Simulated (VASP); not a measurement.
# Lattice vibrations of HfB2, part 3 of 3

How does the lattice of HfB2 vibrate? The start is a cell from a database of measured crystal structures.

VASP 6.6.1; LDA; plane waves and PAW (Hf, B).

So far. Step 2 (Relax the host): The run ended after 5 ionic steps, 0.032 eV below its first step, once forces and stress met EDIFFG = -0.02. Step 3 (Tight relaxation): The run ended after 4 ionic steps, 0.000 eV below its first step, once forces and stress met EDIFFG = -0.002.

### Step 4. Force constants in the supercell (continued)

From OUTCAR (step 4):

```text
  LATTYP: Found a hexagonal cell.
 ALAT       =     9.3107099643
 C/A-ratio  =     0.7381711113

The static configuration has the point symmetry D_6h.

 Found     12 irreducible k-points:

   k-points           NKPTS =     12   k-points in BZ     NKDIM =     12   number of bands    NBANDS=    128

   dimension x,y,z NGX =    60 NGY =   60 NGZ =   48
   dimension x,y,z NGXF=   120 NGYF=  120 NGZF=   96

   ENCUT  =  390.0 eV  28.66 Ry    5.35 a.u.  14.99 14.99 11.07*2*pi/ulx,y,z

   NELECT =     180.0000    total number of electrons

 E-fermi :   8.4144

 k-point     1 :       0.0000    0.0000    0.0000
  band No.  band energies     occupation
    ...
     85       5.8552      2.00000
     86       5.8552      2.00000
     87       5.8561      2.00000
     88       7.1059      2.00000
     89       7.1059      2.00000
     90       8.5907     -0.01613
     91       8.5907     -0.01613
     92       9.2825     -0.00000
     93       9.2825     -0.00000
     94      10.0699     -0.00000
    ...

 k-point     2 :       0.2500    0.0000    0.0000
  band No.  band energies     occupation
    ...
     85       6.4916      2.00000
     86       6.4925      2.00000
     87       6.5032      2.00000
     88       6.6636      2.00000
     89       6.6638      2.00000
     90       8.6489     -0.07002
     91       8.8875     -0.00413
     92       8.8875     -0.00413
     93       9.4146     -0.00000
     94       9.5057     -0.00000
    ...

  energy-cutoff  :      390.00
  volume of cell :      515.98
      direct lattice vectors                 reciprocal lattice vectors
     9.310709964  0.000000000  0.000000000     0.107403195  0.062009264  0.000000000
    -4.655354982  8.063311356  0.000000000     0.000000000  0.124018527  0.000000000
     0.000000000  0.000000000  6.872897122     0.000000000  0.000000000  0.145499050

 POSITION                                       TOTAL-FORCE (eV/Angst)
 -----------------------------------------------------------------------------------
      0.00000      0.00000      0.00000        -0.013828     -0.007983     -0.022391
      0.00000      0.00000      3.43645         0.012763      0.007369     -0.021589
     -1.55178      2.68777      0.00000        -0.002305      0.001331     -0.000042
     -1.55178      2.68777      3.43645         0.002321     -0.001340     -0.000066
     -3.10357      5.37554      0.00000        -0.000000     -0.002661     -0.000042
     -3.10357      5.37554      3.43645         0.000000      0.002680     -0.000066
      3.10357      0.00000      0.00000         0.013828     -0.007983     -0.022391
      3.10357      0.00000      3.43645        -0.012763      0.007369     -0.021589
      1.55178      2.68777      0.00000         0.000000      0.015967     -0.022391
      1.55178      2.68777      3.43645        -0.000000     -0.014737     -0.021589
     -0.00000      5.37554      0.00000         0.000355      0.000205      0.000747
     -0.00000      5.37554      3.43645        -0.000369     -0.000213      0.000724
      6.20714      0.00000      0.00000        -0.000000     -0.000410      0.000747
      6.20714      0.00000      3.43645         0.000000      0.000427      0.000724
      4.65535      2.68777      0.00000         0.002305      0.001331     -0.000042
      4.65535      2.68777      3.43645        -0.002321     -0.001340     -0.000066
      3.10357      5.37554      0.00000        -0.000355      0.000205      0.000747
      3.10357      5.37554      3.43645         0.000369     -0.000213      0.000724
      1.55178      0.89592      1.70322         0.000000     -0.000000      0.200386
      1.55178      0.89592      5.15467         0.000000     -0.000000     -0.015855
      0.00000      3.58369      1.71822         0.000011     -0.000013     -0.002685
      0.00000      3.58369      5.15467        -0.000030      0.000002     -0.002023
     -1.55178      6.27146      1.71822        -0.000006      0.000016     -0.002685
     -1.55178      6.27146      5.15467        -0.000013     -0.000027     -0.002023
      4.65535      0.89592      1.71822        -0.000017     -0.000003     -0.002685
      4.65535      0.89592      5.15467         0.000017      0.000025     -0.002023
      3.10357      3.58369      1.71822        -0.000011     -0.000013     -0.002685
      3.10357      3.58369      5.15467         0.000030      0.000002     -0.002023
      1.55178      6.27146      1.71822         0.000000     -0.000000     -0.000560
      1.55178      6.27146      5.15467         0.000000     -0.000000     -0.001370
      7.75892      0.89592      1.71822         0.000017     -0.000003     -0.002685
      7.75892      0.89592      5.15467        -0.000017      0.000025     -0.002023
      6.20714      3.58369      1.71822         0.000000     -0.000000     -0.000561
      6.20714      3.58369      5.15467         0.000000     -0.000000     -0.001370
      4.65535      6.27146      1.71822         0.000006      0.000016     -0.002685
      4.65535      6.27146      5.15467         0.000013     -0.000027     -0.002023
      0.00000      1.79185      1.71822         0.000185     -0.000107     -0.011375
      0.00000      1.79185      5.15467         0.000001     -0.000000      0.003512
[...]
-----------------------------------------------------------------------------------
[...]
-0.000000  5.375541  0.000000    -0.000000    0.000000   -0.000000
     -0.000000  5.375541  3.436449     0.000000    0.000000    0.000000
      6.207140  0.000000  0.000000    -0.000000    0.000000    0.000000
      6.207140  0.000000  3.436449     0.000000   -0.000000   -0.000000
      4.655355  2.687770  0.000000    -0.000000   -0.000000   -0.000000
      4.655355  2.687770  3.436449     0.000000   -0.000000    0.000000
      3.103570  5.375541  0.000000    -0.000000   -0.000000    0.000000
      3.103570  5.375541  3.436449     0.000000    0.000000    0.000000
      1.551785  0.895923  1.718224    -0.135986   -0.096362   -0.000000
      1.551785  0.895923  5.154673     0.135986    0.096362   -0.000000
      0.000000  3.583694  1.718224    -0.135986   -0.096362   -0.000000
      0.000000  3.583694  5.154673     0.135986    0.096362   -0.000000
     -1.551785  6.271464  1.718224    -0.135986   -0.096362   -0.000000
     -1.551785  6.271464  5.154673     0.135986    0.096362   -0.000000
      4.655355  0.895923  1.718224    -0.135986   -0.096362   -0.000000
      4.655355  0.895923  5.154673     0.135986    0.096362   -0.000000
      3.103570  3.583694  1.718224    -0.135986   -0.096362   -0.000000
      3.103570  3.583694  5.154673     0.135986    0.096362   -0.000000
      1.551785  6.271464  1.718224    -0.135986   -0.096362    0.000000
      1.551785  6.271464  5.154673     0.135986    0.096362   -0.000000
      7.758925  0.895923  1.718224    -0.135986   -0.096362    0.000000
      7.758925  0.895923  5.154673     0.135986    0.096362   -0.000000
      6.207140  3.583694  1.718224    -0.135986   -0.096362   -0.000000
      6.207140  3.583694  5.154673     0.135986    0.096362   -0.000000
      4.655355  6.271464  1.718224    -0.135986   -0.096362    0.000000
      4.655355  6.271464  5.154673     0.135986    0.096362   -0.000000
      0.000000  1.791847  1.718224     0.135986    0.096362   -0.000000
      0.000000  1.791847  5.154673    -0.135986   -0.096362   -0.000000
[...]
3.103570  7.167388  1.718224     0.135986    0.096362    0.000000
      3.103570  7.167388  5.154673    -0.135986   -0.096362   -0.000000

   2 f  =   25.224246 THz   158.488612 2PiTHz  841.390278 cm-1   104.319052 meV
             X         Y         Z           dx          dy          dz
      0.000000  0.000000  0.000000    -0.000000    0.000000    0.000000
      0.000000  0.000000  3.436449    -0.000000   -0.000000    0.000000
     -1.551785  2.687770  0.000000    -0.000000    0.000000   -0.000000
     -1.551785  2.687770  3.436449    -0.000000   -0.000000   -0.000000
     -3.103570  5.375541  0.000000    -0.000000   -0.000000    0.000000
     -3.103570  5.375541  3.436449    -0.000000    0.000000   -0.000000
      3.103570  0.000000  0.000000    -0.000000    0.000000    0.000000
      3.103570  0.000000  3.436449     0.000000   -0.000000   -0.000000
      1.551785  2.687770  0.000000     0.000000   -0.000000    0.000000
      1.551785  2.687770  3.436449     0.000000   -0.000000   -0.000000
     -0.000000  5.375541  0.000000    -0.000000    0.000000    0.000000
     -0.000000  5.375541  3.436449     0.000000   -0.000000    0.000000
      6.207140  0.000000  0.000000    -0.000000   -0.000000    0.000000
      6.207140  0.000000  3.436449     0.000000   -0.000000   -0.000000
      4.655355  2.687770  0.000000     0.000000    0.000000   -0.000000
      4.655355  2.687770  3.436449     0.000000    0.000000    0.000000
      3.103570  5.375541  0.000000    -0.000000   -0.000000    0.000000
      3.103570  5.375541  3.436449     0.000000    0.000000    0.000000
      1.551785  0.895923  1.718224    -0.096362    0.135986    0.000000
      1.551785  0.895923  5.154673     0.096362   -0.135986   -0.000000
      0.000000  3.583694  1.718224    -0.096362    0.135986    0.000000
      0.000000  3.583694  5.154673     0.096362   -0.135986   -0.000000
     -1.551785  6.271464  1.718224    -0.096362    0.135986    0.000000
     -1.551785  6.271464  5.154673     0.096362   -0.135986    0.000000
      4.655355  0.895923  1.718224    -0.096362    0.135986    0.000000
      4.655355  0.895923  5.154673     0.096362   -0.135986    0.000000
      3.103570  3.583694  1.718224    -0.096362    0.135986    0.000000
      3.103570  3.583694  5.154673     0.096362   -0.135986    0.000000
      1.551785  6.271464  1.718224    -0.096362    0.135986   -0.000000
      1.551785  6.271464  5.154673     0.096362   -0.135986   -0.000000
      7.758925  0.895923  1.718224    -0.096362    0.135986   -0.000000
      7.758925  0.895923  5.154673     0.096362   -0.135986    0.000000
      6.207140  3.583694  1.718224    -0.096362    0.135986    0.000000
      6.207140  3.583694  5.154673     0.096362   -0.135986    0.000000
      4.655355  6.271464  1.718224    -0.096362    0.135986   -0.000000
      4.655355  6.271464  5.154673     0.096362   -0.135986    0.000000
      0.000000  1.791847  1.718224     0.096362   -0.135986    0.000000
      0.000000  1.791847  5.154673    -0.096362    0.135986   -0.000000
[...]
3.103570  7.167388  1.718224     0.096362   -0.135986   -0.000000
      3.103570  7.167388  5.154673    -0.096362    0.135986   -0.000000

   3 f  =   24.860857 THz   156.205374 2PiTHz  829.268939 cm-1   102.816198 meV
             X         Y         Z           dx          dy          dz
    [... 9114 further lines ...]
      4.655355  4.479617  5.154673     0.000000    0.000000    0.054488
      3.103570  7.167388  1.718224     0.000000    0.000000    0.054488
      3.103570  7.167388  5.154673     0.000000    0.000000    0.054488

 ELASTIC MODULI CONTR FROM IONIC RELAXATION (kBar)
 Direction    XX          YY          ZZ          XY          YZ          ZX
 --------------------------------------------------------------------------------
 XX           0.0000      0.0000      0.0000      0.0000      0.0000      0.0000
 YY           0.0000      0.0000      0.0000      0.0000      0.0000      0.0000
 ZZ           0.0000      0.0000      0.0000      0.0000      0.0000      0.0000
 XY           0.0000      0.0000      0.0000      0.0000      0.0000      0.0000
 YZ           0.0000      0.0000      0.0000      0.0000      0.0000      0.0000
 ZX           0.0000      0.0000      0.0000      0.0000      0.0000      0.0000
 --------------------------------------------------------------------------------

[... 1 part as in an earlier step ...]

[... 7 further parts left out ...]
```

The last energy, forces, stress and levels in OUTCAR belong to the last displaced cell, not to the cell of POSCAR.

Numbers from this step:

* electrons: 180
* lowest frequency: -6.46e-6 cm⁻¹
* highest frequency: 841.4 cm⁻¹
* dynamically stable: yes
* zero point energy: 91.58 meV/atom
* heat capacity 300: 15.75 J/K/mol of atoms
* entropy 300: 13.75 J/K/mol of atoms

No long-range dipole term. Phonon branches along the path, in cm⁻¹:

```tsv
point	branch 1	branch 2	branch 3	branch 4	branch 5	branch 6	branch 7	branch 8	branch 9
Γ	0	0	0	458	458	488	545	827	827
M	172	182	208	539	570	576	756	756	777
K	188	199	199	572	572	660	695	695	815
Γ	0	0	0	458	458	488	545	827	827
A	159	159	184	435	435	539	653	841	841
L	176	185	185	538	580	630	721	763	784
H	179	190	190	608	608	652	698	698	796
A	159	159	184	435	435	539	653	841	841
jump to L	176	185	185	538	580	630	721	763	784
M	172	182	208	539	570	576	756	756	777
jump to K	188	199	199	572	572	660	695	695	815
H	179	190	190	608	608	652	698	698	796
```

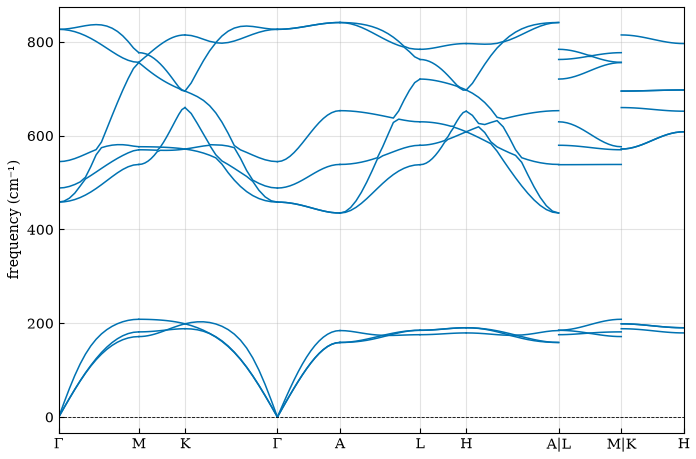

Phonon branches along the path.

The phonon density of states has structure finer than the step of the table below, so its rows give means over 50 cm⁻¹, whole bins alone (the curve runs from -14.2 to 868 cm⁻¹). Peaks (cm⁻¹: height): 177.9: 0.0952, 579.5: 0.0426, 797.0: 0.0435, 833.0: 0.0316.

Phonon density of states against frequency; means over each step:

```tsv
frequency (cm⁻¹)	phonon density of states (states/cm⁻¹/cell)
50	6.1e-4
100	0.00324
150	0.0229
200	0.0333
250	0
300	0
350	0
400	0
450	0.00333
500	0.00971
550	0.0255
600	0.0239
650	0.0101
700	0.00750
750	0.00703
800	0.0256
```

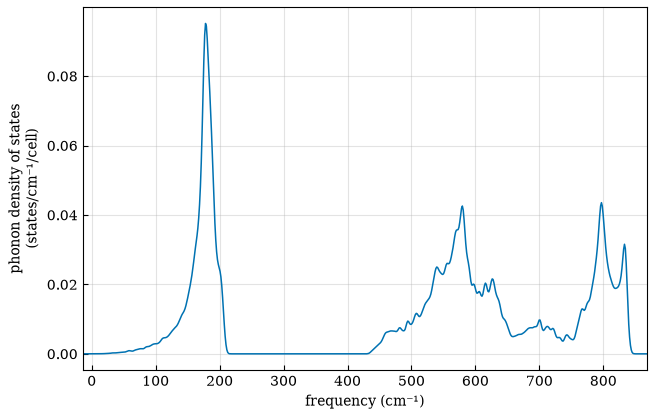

Phonon density of states, plotted against frequency.

Table of heat capacity at constant volume by temperature:

```tsv
temperature (K)	heat capacity at constant volume (J/K/mol of atoms)
0	0
100	5.37
200	11.0
300	15.7
400	18.8
500	20.6
600	21.8
700	22.5
800	23.1
900	23.4
1000	23.7
```

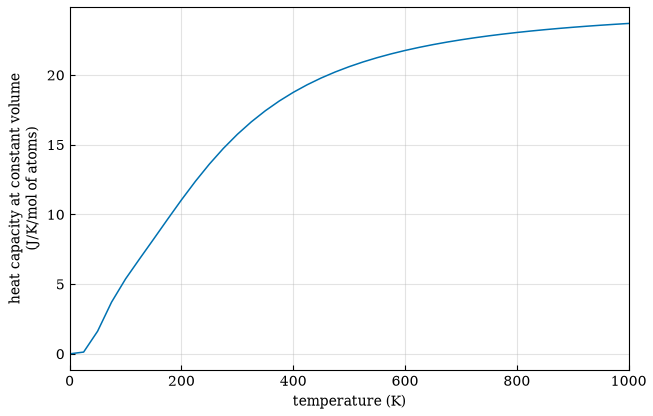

Heat capacity at constant volume against temperature.

Table of vibrational entropy by temperature:

```tsv
temperature (K)	vibrational entropy (J/K/mol of atoms)
0	0
100	2.85
200	8.32
300	13.7
400	18.7
500	23.1
600	27.0
700	30.4
800	33.5
900	36.2
1000	38.7
```

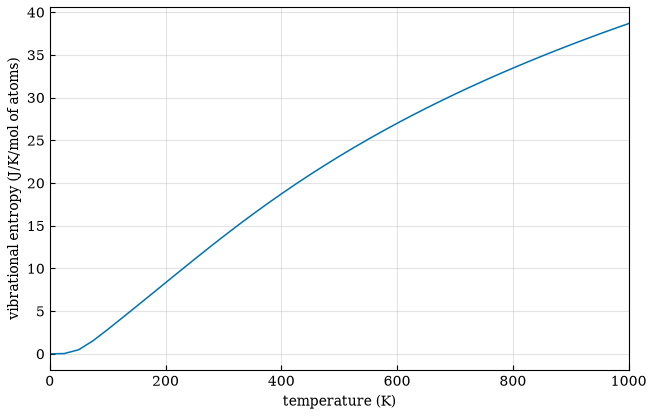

Vibrational entropy, plotted against temperature.

### Step 5. What came out

```yaml
highest_frequency: 841 cm⁻¹
lowest_frequency: -6.5e-6 cm⁻¹
zero_point_energy: 91.6 meV/atom
heat_capacity_300: 15.7 J/K/mol of atoms
entropy_300: 13.7 J/K/mol of atoms
```

The spectrum reaches 841 cm⁻¹, and its lowest point lies at 0 cm⁻¹. No mode is imaginary, so the structure is a local minimum as far as this supercell can tell. Frequencies between the wave vectors that fit the supercell are interpolated.

Wall times of the underlying runs (VASP, LDA, HfB2), all on 4 MPI ranks of AMD EPYC 7571, shared host:

| run | atoms | k-mesh | cutoff | wall time |
| --- | --- | --- | --- | --- |
| cell relaxation | 3 | 7×7×6 | 420 eV | 19 s |
| cell relaxation | 3 | 12×12×10 | 390 eV | 35 s |
| finite displacements | 54 | 4×4×5 | 390 eV | 79 min |

[Lines on the potential files, build, host, timing and source positions are cut from VASP's logs without a mark.]

[Logs are printed without paths, hosts, clocks, repeated set-up lines and the standing remarks that a program may print on its own settings, such as how far it seeks lower states.]

[Hosts, paths, dates, database ids (printed as entryN), source tags and the programs' standing remarks are cut or masked in the printed files.]

[Runs that stopped without an error message from VASP are left out.]
